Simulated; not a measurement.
# How the field shapes the ¹⁷O line of HfO₂

HfO₂ in the tetragonal space group P4₂/mnm. The field gradients at the nuclei come from a PBEsol calculation by the program. ¹⁷O has spin 5/2. Drawn is its central transition under fast spinning, to second order in the quadrupolar coupling, with 0.25 ppm of broadening; dotted lines mark the isotropic shift.

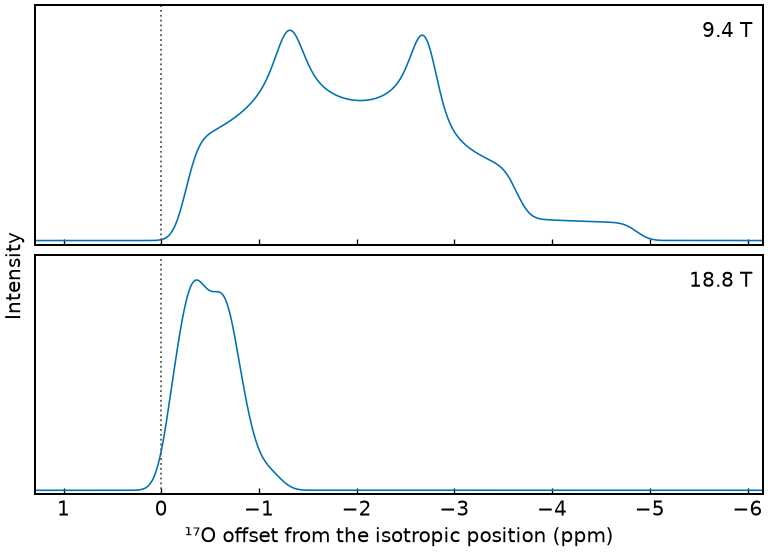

| site | neighbours | atoms in the computed cell | C_Q (MHz) | η |
| --- | --- | --- | --- | --- |
| O | three Hf at 2.08 Å | 4 | 0.97 | 0.39 |

One site gives one such line: its steps and horns come from crystallites in all orientations, not from several sites. The second-order effect pulls the line to the right of its isotropic position, the centre of gravity of O by 2.0 ppm at 9.4 T and by 0.5 ppm at 18.8 T. In ppm it falls with the square of the field, so the width shrinks by the same factor, 4.0. This is not the usual form of HfO₂, which has the space group P2₁/c.

Measured cost: 2 s on 4 threads of Arm Neoverse V2, shared host (SCF and fields at the nuclei, PBEsol, HfO2, 6 atoms, k-mesh 4×4×6, cutoff 420 eV).
